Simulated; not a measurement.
# ε₂ of TiS₃: PBEsol, LDA and r²SCAN compared

TiS₃, monoclinic, space group P2₁/m (No. 11), with a = 4.948 Å, b = 3.379 Å, c = 8.748 Å and β = 97.6°. The same cell was run with PBEsol, LDA and r²SCAN on 6 × 8 × 4 k-points with the bands interpolated in between, for independent particles. The plot shows ε₂ for a field along x.

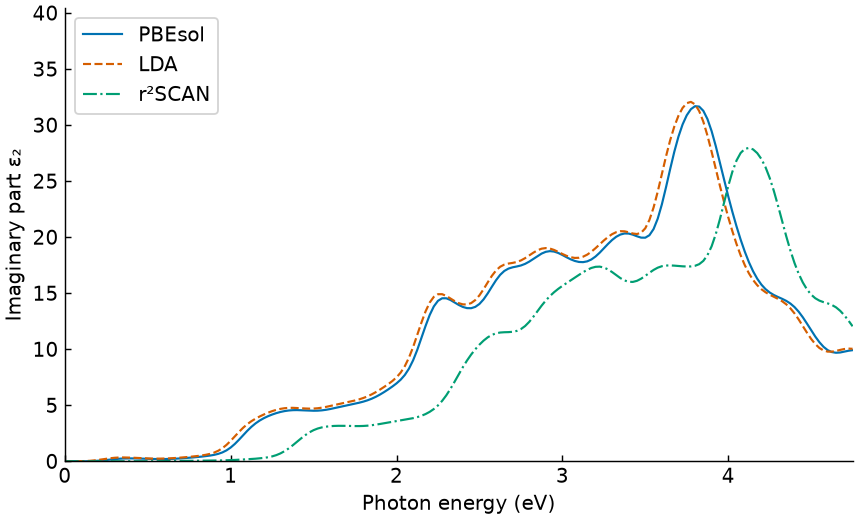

| functional | smallest vertical gap (eV) | ε∞, field along x |
| --- | --- | --- |
| PBEsol | 0.25 | 16.31 |
| LDA | 0.22 | 16.75 |
| r²SCAN | 0.56 | 13.38 |

r²SCAN opens the widest vertical gap, 0.56 eV, 0.34 eV more than LDA, and has the lowest ε∞. Moved up by 0.35 eV, the curve of LDA stays within 13 % of the tallest peak from that of r²SCAN. Local fields are left out. All of these functionals as a rule give too small a gap.

Values given without a source come from calculations.

Measured cost of the runs behind these results (SCF, optical response and bands, TiS3, 8 atoms, k-mesh 5×7×3, dense mesh 6×8×4), all on 4 threads of Arm Neoverse V2, shared host:

| level | cutoff | wall time |
| --- | --- | --- |
| PBEsol | 420 eV | 84 s |
| LDA | 420 eV | 96 s |
| r2SCAN | 500 eV | 2.4 min |
